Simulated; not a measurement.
# CH7BOSi: reading failed and doubtful runs

Aim: try 3 inputs for CH7BOSi as typed, read how each ends, and find what has to change.

Method: the settings change from run to run; program: unnamed code, Gaussian basis.

## (1) The relaxed structure

The geometry comes from an earlier relaxation with PBE0-D4 in a triple-zeta def2 set; it is a stationary point, not always the lowest conformer.

SMILES `BC(O)[SiH3]`, 11 atoms, charge 0, spin multiplicity 1.

Atoms are counted from 1 here; the program's logs count them from 0.

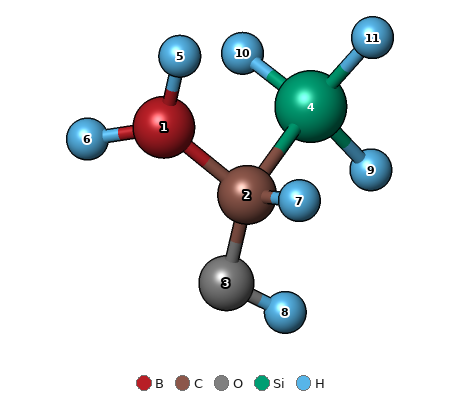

The geometry (boron red, carbon brown, oxygen grey, silicon teal, hydrogen blue); atoms are numbered from 1 in the order of the file.

## (2) Try 1

File in.yaml:

```yaml
crystal:
  periodic: [false, false, false]
  atoms:
    - {symbol: B, position_ang: [-0.466839, 1.017631, 0.322231]}
    - {symbol: C, position_ang: [0.191172, 0.124374, 0.515598]}
    - {symbol: O, position_ang: [-0.170983, -0.610249, 0.908409]}
    - {symbol: Si, position_ang: [0.207240, -0.316878, -0.670939]}
    - {symbol: H, position_ang: [-0.185853, 1.466368, -0.241779]}
    - {symbol: H, position_ang: [-1.269344, 0.829960, 0.520642]}
    - {symbol: H, position_ang: [0.762271, 0.288025, 0.453965]}
    - {symbol: H, position_ang: [0.187382, -1.161082, 0.986779]}
    - {symbol: H, position_ang: [0.286929, -1.224125, -0.610164]}
    - {symbol: H, position_ang: [-0.598380, -0.329680, -1.089558]}
    - {symbol: H, position_ang: [0.861955, 0.095284, -1.323653]}
basis:
  gaussian: {orbitals: cc-pVTZ}
hamiltonian: {xc: {name: HSE06}, dispersion: d3bj}
accuracy: high
output: {forces: true}
```

On the command line:

```bash
> dft run in.yaml --threads 2 --pin off --events-out ev --progress --plain --max-ram 4352MiB
```

What it wrote, shortened:

```text
Functional definition: HSE06
  name "HSE06"
  cite "Heyd, Scuseria & Ernzerhof, J. Chem. Phys. 118, 8207 (2003) doi:10.1063/1.1564060"
  cite "Krukau, Vydrov, Izmaylov & Scuseria, J. Chem. Phys. 125, 224106 (2006) doi:10.1063/1.2404663"
  cite "Heyd & Scuseria, J. Chem. Phys. 120, 7274 (2004) doi:10.1063/1.1668634"
  cite "Ernzerhof & Perdew, J. Chem. Phys. 109, 3313 (1998) doi:10.1063/1.476928"
  cite "Perdew, Burke & Ernzerhof, Phys. Rev. Lett. 77, 3865 (1996) doi:10.1103/PhysRevLett.77.3865"
  parent pbe
[...]
  # The whole range is PBE's own exchange, as in plane waves. The composition of these papers is wPBEh.
[...]
3690 factors; integrals over basis functions are off by at most 3.5e-9 eV
89 factors; integrals over basis functions are off by at most 1.6e-9 eV
[...]
mean field -11665.41566445 eV, -428.6961185660 hartree, gradient 3.5e-8 eV, S^2 0.000000; 0 other end points of the search recorded, 0 dependent functions left out
[...]
reference -11665.41566797 eV, -428.6961186950 hartree; 20, 20 occupied and 202, 202 virtual orbitals, 3690 factors
Total energy: -11665.56944164 eV, -428.7017697735 hartree
Atom 0 at    -0.466839     1.017631     0.322231 Å, force    -7.652143    11.263930    10.990718 eV/Å
Atom 1 at     0.191172     0.124374     0.515598 Å, force   -32.538787    48.224991    17.311188 eV/Å
Atom 2 at    -0.170983    -0.610249     0.908409 Å, force   -60.917955   -40.137937    41.460713 eV/Å
Atom 3 at     0.207240    -0.316878    -0.670939 Å, force    17.056153    14.513993   -15.801465 eV/Å
Atom 4 at    -0.185853     1.466368    -0.241779 Å, force    10.195534    20.881869   -22.151798 eV/Å
Atom 5 at    -1.269344     0.829960     0.520642 Å, force   -19.784965    -2.646325     4.744241 eV/Å
Atom 6 at     0.762271     0.288025     0.453965 Å, force    83.868762    23.012341    -6.839774 eV/Å
Atom 7 at     0.187382    -1.161082     0.986779 Å, force    25.046208   -42.210760     7.421996 eV/Å
Atom 8 at     0.286929    -1.224125    -0.610164 Å, force     6.552598   -43.378456     1.584165 eV/Å
Atom 9 at    -0.598380    -0.329680    -1.089558 Å, force   -39.734495    -0.548569   -20.831533 eV/Å
Atom 10 at     0.861955     0.095284    -1.323653 Å, force    17.909091    11.024924   -17.888450 eV/Å
Dipole moment:     0.376045    -0.464079     0.321178 e Å
```

Wall time 31 s (2 threads of Arm Neoverse V1, shared host); peak memory 1.4 GiB.

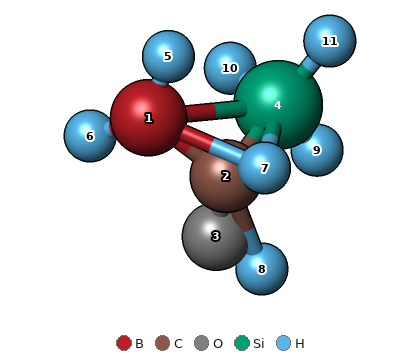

The geometry of this input.

**Diagnosis.** It ended without an error, which proves nothing about the input. The geometry is squeezed well below its size. The shortest distance is 0.60 Å (C2–H7), against 0.96 Å in the relaxed molecule. Its coordinates are also moved off the relaxed structure. Its energy is no property of the relaxed molecule. Cure: use the relaxed coordinates.

## (3) Try 2

File in.yaml:

```yaml
crystal:
  periodic: [false, false, false]
  atoms:
    - {symbol: B, position_ang: [-0.656145, 1.294119, 0.395913]}
    - {symbol: C, position_ang: [0.254389, 0.132755, 0.738165]}
    - {symbol: O, position_ang: [-0.229701, -0.824020, 1.650744]}
    - {symbol: Si, position_ang: [0.257199, -0.562474, -1.086628]}
    - {symbol: H, position_ang: [-0.199799, 2.173840, -0.279556]}
    - {symbol: H, position_ang: [-1.816464, 1.281629, 0.676955]}
    - {symbol: H, position_ang: [1.310643, 0.395267, 0.892040]}
    - {symbol: H, position_ang: [0.334928, -1.601076, 1.625523]}
    - {symbol: H, position_ang: [0.569729, -2.008367, -0.926930]}
    - {symbol: H, position_ang: [-1.062083, -0.436947, -1.759751]}
    - {symbol: H, position_ang: [1.302803, 0.098273, -1.905673]}
basis:
  gaussian: {orbitals: "6-311G**", nuclear_model: gaussian}
total_charge: -1
magnetization: {spin_polarized: true, initial_magnetization: 1}
hamiltonian: {xc: {name: r2SCANh}}
output: {forces: true}
```

The command is unchanged.

What it wrote:

```text
Error: <dir> can't be read: No such file or directory (os error 2)
```

Run time: 0.05 s. Hardware: 2 threads of Arm Neoverse V1, shared host.

Diagnosis: The run ended at the input check. The line that matters: «<dir> can't be read: No such file or directory (os error 2)» The basis set isn't in the library under that name. What to do: choose a basis that the program's library holds for every element. The input also asks for charge -1 and multiplicity 2, not those of the species named; set them back first.

## (4) Try 3

File in.yaml:

```yaml
crystal:
  periodic: [false, false, false]
  atoms:
    - {symbol: B, position_ang: [-0.656145, 1.294119, 0.395913]}
    - {symbol: C, position_ang: [0.254389, 0.132755, 0.738165]}
    - {symbol: O, position_ang: [-0.229701, -0.824020, 1.650744]}
    - {symbol: Si, position_ang: [0.257199, -0.562474, -1.086628]}
    - {symbol: H, position_ang: [-0.199799, 2.173840, -0.279556]}
    - {symbol: H, position_ang: [-1.816464, 1.281629, 0.676955]}
    - {symbol: H, position_ang: [1.310643, 0.395267, 0.892040]}
    - {symbol: H, position_ang: [0.334928, -1.601076, 1.625523]}
    - {symbol: H, position_ang: [0.569729, -2.008367, -0.926930]}
    - {symbol: H, position_ang: [-1.062083, -0.436947, -1.759751]}
    - {symbol: H, position_ang: [1.302803, 0.098273, -1.905673]}
basis:
  gaussian: {orbitals: aug-cc-pVDZ}
total_charge: 1
magnetization: {spin_polarized: true, initial_magnetization: 1}
hamiltonian: {xc: {name: B2PLYP}, dispersion: rvv10}
output: {forces: true}
```

Same command.

What it wrote:

```text
Error: invalid value for `hamiltonian.dispersion`: this functional's text states its nonlocal part
```

It took 0.05 s on 2 threads of Arm Neoverse V1, shared host.

What is wrong: The program refused the input. The dispersion term doesn't go with the functional. It also asks for charge 1 and multiplicity 2, another species or state than the molecule above. To mend it, leave the dispersion key out, or pick one that has parameters for this functional, and set charge and spin to those of the species named.

## (5) How the tries ended

| try | level | ended | cause | time |
| --- | --- | --- | --- | --- |
| 1 | HSE06/cc-pVTZ | converged | the geometry is squeezed well below its size | 31 s |
| 2 | r2SCANh/6-311G** | refused | the basis set isn't in the library under that name | 0.05 s |
| 3 | B2PLYP/aug-cc-pVDZ | refused | the dispersion term doesn't go with the functional | 0.05 s |

1 converged, 2 refused. A refusal costs next to no computing time. The dangerous case is the input that converges on a wrong geometry, charge, spin, basis or grid: often only a look at the input shows it.
